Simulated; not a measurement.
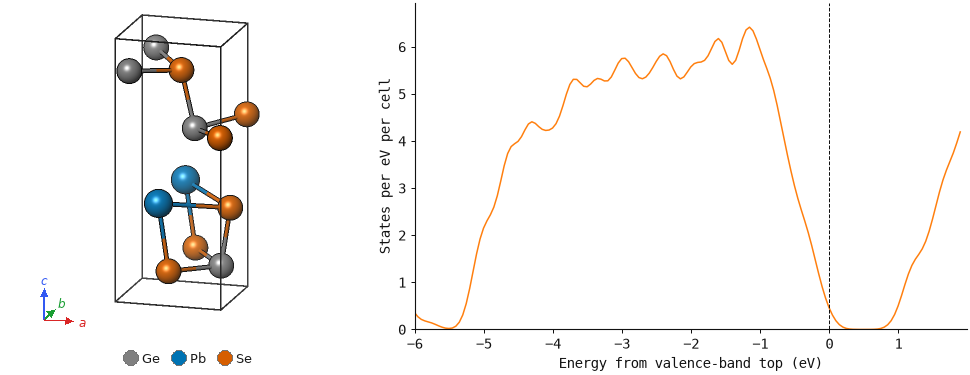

Density of states, beside the structure. Energies are counted from the top of the valence band. The curve is built from the levels of the k mesh with Gaussians 0.3 eV wide, which also blur the band edges.

System: Ge3PbSe4, space group Pm, 8 atoms in the cell; a = 4.53 Å, b = 3.92 Å, c = 11.21 Å, α = 90.00°, β = 90.07°, γ = 90.00°.

Level of theory: DFT, r2SCAN+rVV10, plane waves, PAW, no spin polarisation, 6×8×4 k mesh, 500 eV cutoff.

Q: Is there a gap at the Fermi level, and how wide?

A: There is a gap; over the k points computed it is 1.00 eV (indirect; the smallest direct gap is 1.27 eV).

Spin-orbit coupling is left out, which matters for Pb.

Time and hardware: the r2SCAN+rVV10 single point behind this took 44 s of wall time on 4 threads of Intel Xeon Platinum 8488C (Sapphire Rapids). Shared host; development build.
